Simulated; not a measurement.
Run report: Cu, single-point calculation

Cu (4 atoms in the cell), computed with DFT, PBE, dispersion d4, paw_fr, spin-orbit coupling, PAW set soft_1.

The structure derives from a Materials Project entry.

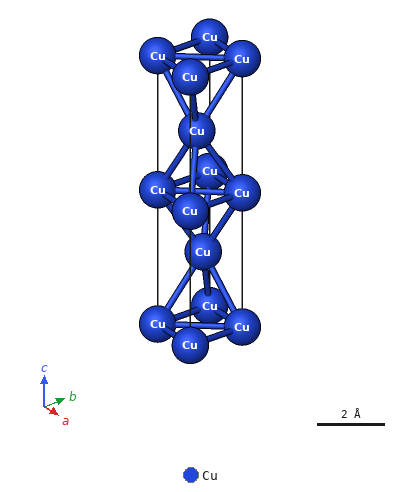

Fig. 1: The input geometry (ball-and-stick view of the cell of the calculation, seen slightly off an axis). Near neighbours in the crystal (not all of them lie inside the picture): Cu has 12 Cu at 2.57 Å.

Results in brief:

| quantity | value |
| --- | --- |
| outcome | converged |
| space group (tolerance 0.01 Å) | P6₃/mmc (194) |
| electrons treated | 76 |
| free energy | −26504.4162 eV |
| Fermi energy | 16.051 eV |
| gap on the k-point mesh | none (metallic) |
| net moment of the cell | 0.00 μB |
| integrated absolute moment | 0.00 μB |
| pressure | −6.90 GPa |
| largest force (length of the vector) | under 0.001 eV/Å |
| hardware | 4 threads of AMD EPYC (Zen 3), 32 GiB of memory available, shared host |
| wall time | 40 s (CPU time 2.6 min) |
| peak memory | 1.6 GiB |

Remarks:

Settings chosen away from the usual ones: scf.initial_density.chi_scale set to 0.3; hamiltonian.pseudopotentials set to {"kind": "paw_fr"}; magnetization set to {"noncollinear": true, "spin_orbit": true}; hamiltonian.dispersion set to d4. The cell is under a tension of 6.9 GPa at this level, so it is not at its equilibrium volume.

Input:
```yaml
crystal:
  lattice:
    - [2.5663216909, 0.0, 0.0]
    - [-1.2831608455, 2.2224997786, 0.0]
    - [0.0, 0.0, 8.3838361446]
  atoms:
    - { symbol: Cu, position: [0.0, 0.0, 0.0] }
    - { symbol: Cu, position: [0.3333333333, 0.6666666667, 0.25] }
    - { symbol: Cu, position: [0.0, 0.0, 0.5] }
    - { symbol: Cu, position: [0.6666666667, 0.3333333333, 0.75] }
basis:
  ecutwfc: 520.0
kpoints:
  mp_grid: { grid: [18, 18, 6] }
hamiltonian:
  xc: pbe
  pseudopotentials: { kind: paw_fr, paw: { folder: soft_1 } }
  dispersion: d4
scf:
  occupations: { method: gaussian, width: 0.1 }
  initial_density: { chi_scale: 0.3 }
output:
  forces: true
  eigenvalues: true
  stress: true
magnetization:
  noncollinear: true
  spin_orbit: true
```

Launched with:
```bash
dft run input.yaml --threads 4 --pin off --max-ram 8192MiB --backend cpu --events-out ev --progress --plain --runs-dir out
```

What the program printed:
```
Engine: dft, x86_64-unknown-linux-gnu
Pseudopotentials: kind: paw_fr
Pseudopotential: Cu, paw, valence charge 19, recommended cutoff 420 eV (normal), [file]
Functional definition: PBE
  parameter kappa = 0.804
  parameter beta = 0.06672455060314922
  exchange = pbe_x(kappa = kappa, mu = beta*pi^2/3)
  correlation = pbe_c(beta = beta)
non-collinear run that drives no moment, with spin-orbit: no starting moment large enough to seed its density (crystal.atoms[].spin), no starting occupations that ask for one, no magnetisation constraint and no magnetic field, so the semilocal B_xc is pinned to zero
Crystal: 4 atoms, lattice volume = 47.818 Å³
Basis set: ecut = 520 eV, 1279 PW (Γ), exchange–correlation on 40×40×128 points (8 copies of the dense FFT grid, shifted against one another)
Bands: 92, of which v1, the nominal top of the filled ones, is band 76 counted from 1 (75 counted from 0)
Symmetry: 24 space group operations + 24 with time reversal
Magnetic group: BNS 194.264 (UNI 1494), of the structure as read, at distance tolerance 3.6e-5 Å
k-points: 148 of 1944
Projection manifold: j_resolved (fully-relativistic pseudo-atomic orbitals)
Non-local potential: Cu, projectors of the file, resolved by j, l = 0: 3, l = 1: 4, l = 2: 6, l = 3: 2
PAW form: soft (Blöchl's): semilocal exchange-correlation on the pseudo side does not see the compensation charge
PAW one-centre angular grid: Cu, 590 points (default); XC on 64 Gauss nodes
Initial density: superposition of atomic densities (chi_scale 0.3, normalization cell)
Initial wavefunctions: pseudopotential atomic-orbital guess
Functional: x = pbe(κ = 0.804, μ = 0.2195149727645171), c = pbe(β = 0.06672455060314922)
SCF iter   1: F=—  HF=-26508.081643 eV  |F-HF|=—  |Δ(HF+E_count)|=         —  Δρ=2.66e-1  dr2=2.03e1  dr2_m=0.00e0 (ungated)  ethr=3.10e-3  |M|=0.00e0 ∫|m|=0.00e0 μB  |m|>n=0.0e0 m-floor=0.0e0 τ_xc=0.0e0  β_m=0.30  ⟨swp⟩=6.5  Hψ=30533  notcnv=0  defer=516
preconditioner: auto → Kerker (q_TF=auto, 2.947 Å⁻¹)  [metal: Δε(μ)=0.015 eV  Ē_g=9.731 eV  σ=0.100 eV  W_gap=0.08  n_scr=24 (ndim 8)  ℏωp=35.6 eV  f_vac=0.000  D(μ)=2.38/eV (n_scr^D=26)]
spin=Noncollinear: Kerker preconditioning applied to the charge; magnetization (m_x, m_y, m_z) channels mix plain (no charge-response kernel on spin).
SCF iter   2: F=—  HF=-26505.206126 eV  |F-HF|=—  |Δ(HF+E_count)|=    2.88e0  Δρ=5.82e-2  dr2=1.39e0  dr2_m=0.00e0 (ungated)  ethr=3.10e-3  |M|=0.00e0 ∫|m|=0.00e0 μB  |m|>n=0.0e0 m-floor=0.0e0 τ_xc=0.0e0  β_m=0.34  ⟨swp⟩=2.0  Hψ=13527  notcnv=0  defer=1462
SCF iter   3: F=—  HF=-26504.718269 eV  |F-HF|=—  |Δ(HF+E_count)|=   4.88e-1  Δρ=5.63e-2  dr2=1.24e0  dr2_m=0.00e0 (ungated)  ethr=1.82e-3  |M|=0.00e0 ∫|m|=0.00e0 μB  |m|>n=0.0e0 m-floor=0.0e0 τ_xc=0.0e0  β_m=0.45  ⟨swp⟩=2.2  Hψ=8417  notcnv=0  defer=1504
SCF iter   4: F=—  HF=-26504.291620 eV  |F-HF|=—  |Δ(HF+E_count)|=   4.27e-1  Δρ=1.62e-2  dr2=4.10e-2  dr2_m=0.00e0 (ungated)  ethr=1.63e-3  |M|=0.00e0 ∫|m|=0.00e0 μB  |m|>n=0.0e0 m-floor=0.0e0 τ_xc=0.0e0  β_m=0.72  ⟨swp⟩=2.1  Hψ=9403  notcnv=0  defer=1504
SCF iter   5: F=—  HF=-26504.416400 eV  |F-HF|=—  |Δ(HF+E_count)|=   1.25e-1  Δρ=5.12e-3  dr2=5.15e-3  dr2_m=0.00e0 (ungated)  ethr=5.39e-5  |M|=0.00e0 ∫|m|=0.00e0 μB  |m|>n=0.0e0 m-floor=0.0e0 τ_xc=0.0e0  β_m=0.86  ⟨swp⟩=2.0  Hψ=11332  notcnv=0  defer=1496
SCF iter   6: F=—  HF=-26504.420400 eV  |F-HF|=—  |Δ(HF+E_count)|=   4.00e-3  Δρ=8.89e-3  dr2=2.34e-2  dr2_m=0.00e0 (ungated)  ethr=6.78e-6  |M|=0.00e0 ∫|m|=0.00e0 μB  |m|>n=0.0e0 m-floor=0.0e0 τ_xc=0.0e0  β_m=0.56  ⟨swp⟩=2.0  Hψ=11478  notcnv=0  defer=1496  recentre
SCF iter   7: F=—  HF=-26504.415590 eV  |F-HF|=—  |Δ(HF+E_count)|=   4.81e-3  Δρ=9.66e-4  dr2=3.17e-4  dr2_m=0.00e0 (ungated)  ethr=6.78e-6  |M|=0.00e0 ∫|m|=0.00e0 μB  |m|>n=0.0e0 m-floor=0.0e0 τ_xc=0.0e0  β_m=0.78  ⟨swp⟩=2.1  Hψ=11537  notcnv=0  defer=1496
SCF iter   8: F=—  HF=-26504.416160 eV  |F-HF|=—  |Δ(HF+E_count)|=   5.70e-4  Δρ=1.41e-4  dr2=7.65e-6  dr2_m=0.00e0 (ungated)  ethr=4.18e-7  |M|=0.00e0 ∫|m|=0.00e0 μB  |m|>n=0.0e0 m-floor=0.0e0 τ_xc=0.0e0  β_m=0.89  ⟨swp⟩=2.0  Hψ=9338  notcnv=0  defer=1496
SCF iter   9: F=—  HF=-26504.416157 eV  |F-HF|=—  |Δ(HF+E_count)|=   2.33e-6  Δρ=6.91e-5  dr2=1.71e-6  dr2_m=0.00e0 (ungated)  ethr=1.01e-8  |M|=0.00e0 ∫|m|=0.00e0 μB  |m|>n=0.0e0 m-floor=0.0e0 τ_xc=0.0e0  β_m=0.95  ⟨swp⟩=2.5  Hψ=9180  notcnv=0  defer=1496
SCF iter  10: F=-26504.416157 eV  HF=-26504.416157 eV  |F-HF|=5.40e-8  |Δ(HF+E_count)|=   1.07e-7  Δρ=1.80e-5  dr2=8.85e-8  dr2_m=0.00e0 (ungated)  ethr=1.32e-10  |M|=0.00e0 ∫|m|=0.00e0 μB  |m|>n=0.0e0 m-floor=0.0e0 τ_xc=0.0e0  ⟨swp⟩=8.8  Hψ=31745  notcnv=0
SCF 1 converged in 10 iterations: F = -26504.416157 eV  dr2 = 8.85e-8
  greatest PAW one-centre occupation: 0.999 electrons in one spin orbital (limit 2), on the Cu atom at site 0 (counted from 0), in its partial waves of l = 0
```

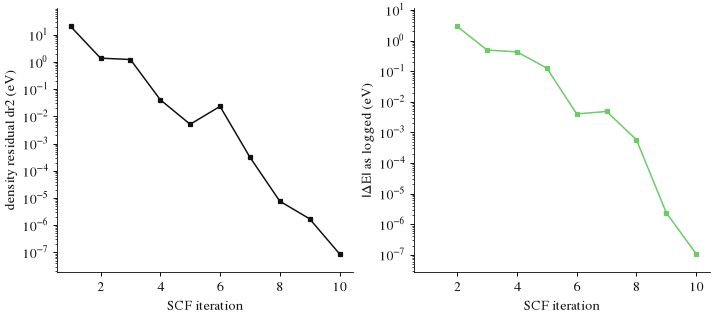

Fig. 2: Convergence of the self-consistent field: density residual dr2 and size of the energy change against the SCF iteration. The residual comes down, with one marked jump up, by a factor of about 5, at step 6.

```
SCF converged after 10 iterations
Magnetization: |M| = 0.0000 μB,  M = (+0.0000, +0.0000, +0.0000) μB
Absolute magnetization: 0.0000 μB (∫|m|)
  site 0: m = (+0.0000, +0.0000, +0.0000) μB, |m| = 0.0000 μB  (R = 1.06 Å)
  site 1: m = (+0.0000, +0.0000, +0.0000) μB, |m| = 0.0000 μB  (R = 1.06 Å)
  site 2: m = (+0.0000, +0.0000, +0.0000) μB, |m| = 0.0000 μB  (R = 1.06 Å)
  site 3: m = (+0.0000, +0.0000, +0.0000) μB, |m| = 0.0000 μB  (R = 1.06 Å)
Free energy (F): -26504.416157 eV
Harris-Foulkes:  -26504.416157 eV  (|F-HF|=5.40e-8)
Internal energy: -26504.408847 eV  (E = F + TS)
E sigma→0 (E₀):  -26504.412502 eV
Entropy (-TS):   -0.007311 eV (-1.828 meV/atom)
Fermi energy:    16.050588 eV
--- Per-component energies (eV) ---
  E_band       = -1486.885569
  E_kinetic    = 1044.577997
  E_local      = -18110.575859  (includes V_loc(G=0)·N_el)
  E_nonlocal   = 3564.752329
  E_hartree    = 7671.059693
  E_xc         = -275.292725
  E_vxc        = -355.452193  (∫ρ·V_xc dr)
  E_paw        = -7264.392155  (= ΣΔE_a)
  E_vpaw       = -2972.304824  (= ΣTr[D̂ρ^β])
  E_aug_tail   = 0.001252  (compensation charges beyond the density's cutoff)
  E_ewald      = -13132.321715
  E_disp       = -2.217663  (pairwise vdW)
  E_smearing   = -0.007311  (= −TS)
  E_closure    = 0.000000  (closes the sum)
  Σ components = -26504.416157   (vs F -26504.416157, Δ=0.00e0)
--- Forces (eV/Å), atoms counted from 1 ---
  atom   1  Cu    -0.00000000     0.00000000    -0.00000000
  atom   2  Cu     0.00000000     0.00000000     0.00000000
  atom   3  Cu    -0.00000000    -0.00000000     0.00000000
  atom   4  Cu    -0.00000000    -0.00000000     0.00000000
  max |Σ_I F_I| component: 1.16e-18 eV/Å
--- Stress (GPa, compression-positive) ---
       -6.900440       0.000000       0.000000
        0.000000      -6.900440       0.000000
        0.000000       0.000000      -6.892041
  P = ⅓ Tr σ = -6.8976 GPa (-68.976 kbar)
--- Band table (eV; the first three rows and the last of 148) ---
  k-point 0: bands = ["-96.4529", "-96.4529", "-96.4497", "-96.4497", "-96.4395", "-96.4395", "-96.4362", "-96.4362", "-55.5718", "-55.5718", "-55.5558", "-55.5558", "-55.5456", "-55.5456", "-55.5299", "-55.5299", "-53.0048", "-53.0048", "-52.9712", "-52.9712", "-52.9618", "-52.9618", "-52.9453", "-52.9453", "-52.9411", "-52.9411", "-52.9300", "-52.9300", "-52.9278", "-52.9278", "-52.9257", "-52.9257", "6.7826", "6.7826", "8.8810", "8.8810", "8.8890", "8.8890", "11.0620", "11.0620", "12.8555", "12.8555", "12.8572", "12.8572", "12.9964", "12.9964", "13.0164", "13.0164", "13.0579", "13.0579", "13.1617", "13.1617", "13.1910", "13.1910", "13.1964", "13.1964", "13.2165", "13.2165", "13.3990", "13.3990", "13.4186", "13.4186", "13.7839", "13.7839", "13.8427", "13.8427", "13.9854", "13.9854", "14.1039", "14.1039", "14.1699", "14.1699", "14.2327", "14.2327", "14.4189", "14.4189", "14.5309", "14.5309", "15.0735", "15.0735", "19.7757", "19.7757", "28.4003", "28.4003", "28.4010", "28.4010", "37.1997", "37.1997", "37.5749", "37.5749", "37.7931", "37.7931"]
  k-point 1: bands = ["-96.4528", "-96.4528", "-96.4500", "-96.4500", "-96.4392", "-96.4392", "-96.4364", "-96.4364", "-55.5711", "-55.5711", "-55.5581", "-55.5581", "-55.5434", "-55.5434", "-55.5306", "-55.5306", "-53.0035", "-53.0035", "-52.9774", "-52.9774", "-52.9556", "-52.9556", "-52.9451", "-52.9451", "-52.9414", "-52.9414", "-52.9296", "-52.9296", "-52.9291", "-52.9291", "-52.9259", "-52.9259", "6.8452", "6.8452", "8.2833", "8.2833", "9.5248", "9.5248", "11.0237", "11.0237", "12.8767", "12.8767", "12.9063", "12.9063", "13.0037", "13.0037", "13.0239", "13.0239", "13.0518", "13.0518", "13.1516", "13.1516", "13.1804", "13.1804", "13.2062", "13.2062", "13.2213", "13.2213", "13.3807", "13.3807", "13.3995", "13.3995", "13.8038", "13.8038", "13.8575", "13.8575", "13.9765", "13.9765", "14.0707", "14.0707", "14.1907", "14.1907", "14.2713", "14.2713", "14.3998", "14.3998", "14.5167", "14.5167", "14.7698", "14.7698", "20.2436", "20.2436", "26.4415", "26.4415", "30.4496", "30.4496", "37.2357", "37.2357", "37.6215", "37.6215", "37.7686", "37.7686"]
  k-point 2: bands = ["-96.4523", "-96.4523", "-96.4507", "-96.4507", "-96.4385", "-96.4385", "-96.4369", "-96.4369", "-55.5691", "-55.5691", "-55.5621", "-55.5621", "-55.5394", "-55.5394", "-55.5325", "-55.5325", "-52.9998", "-52.9998", "-52.9861", "-52.9861", "-52.9468", "-52.9468", "-52.9444", "-52.9444", "-52.9424", "-52.9424", "-52.9330", "-52.9330", "-52.9286", "-52.9286", "-52.9266", "-52.9266", "7.0321", "7.0321", "7.7608", "7.7608", "10.1297", "10.1297", "10.8884", "10.8884", "12.9274", "12.9274", "13.0230", "13.0230", "13.0280", "13.0280", "13.0407", "13.0407", "13.0900", "13.0900", "13.1304", "13.1304", "13.1536", "13.1536", "13.2355", "13.2355", "13.2399", "13.2399", "13.3396", "13.3396", "13.3541", "13.3541", "13.8507", "13.8507", "13.8970", "13.8970", "13.9486", "13.9486", "14.0119", "14.0119", "14.0987", "14.0987", "14.2449", "14.2449", "14.3426", "14.3426", "14.3827", "14.3827", "14.4764", "14.4764", "21.3890", "21.3890", "24.5934", "24.5934", "32.5683", "32.5683", "36.8121", "36.8121", "37.3404", "37.3404", "37.7459", "37.7459"]
  k-point 147: bands = ["-96.4397", "-96.4397", "-96.4397", "-96.4397", "-96.4296", "-96.4296", "-96.4296", "-96.4296", "-55.5857", "-55.5857", "-55.5856", "-55.5856", "-55.5755", "-55.5755", "-55.5753", "-55.5753", "-53.0085", "-53.0085", "-53.0030", "-53.0030", "-52.9986", "-52.9986", "-52.9918", "-52.9918", "-52.9785", "-52.9785", "-52.9737", "-52.9737", "-52.9678", "-52.9678", "-52.9638", "-52.9638", "12.0684", "12.0684", "12.0916", "12.0916", "12.1286", "12.1286", "12.1860", "12.1860", "12.1997", "12.1997", "12.2746", "12.2746", "12.3238", "12.3238", "12.3685", "12.3685", "12.8603", "12.8603", "12.8873", "12.8873", "12.9191", "12.9191", "12.9890", "12.9890", "13.6168", "13.6168", "13.7123", "13.7123", "13.8922", "13.8922", "14.0113", "14.0113", "14.3490", "14.3490", "14.4132", "14.4132", "14.4638", "14.4638", "14.4754", "14.4754", "19.4209", "19.4209", "19.4224", "19.4224", "19.6788", "19.6788", "19.6871", "19.6871", "20.1216", "20.1216", "20.1353", "20.1353", "23.2143", "23.2143", "23.2180", "23.2180", "24.3260", "24.3260", "24.3360", "24.3360"]
```

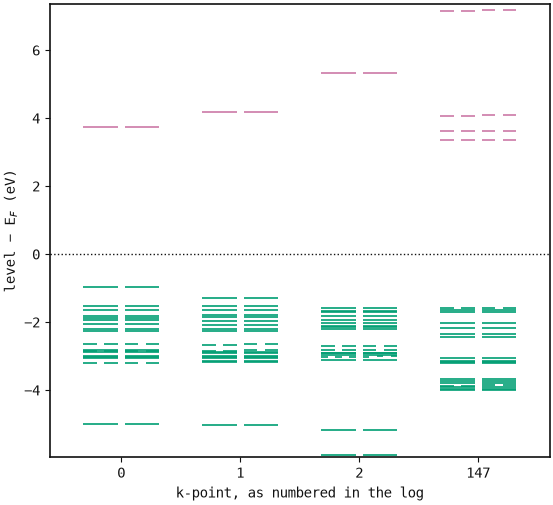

Fig. 3: Kohn–Sham levels near the Fermi level (dotted) at the few k-points that the log prints; levels within 0.02 eV of each other stand side by side. The system is metallic on the full mesh.
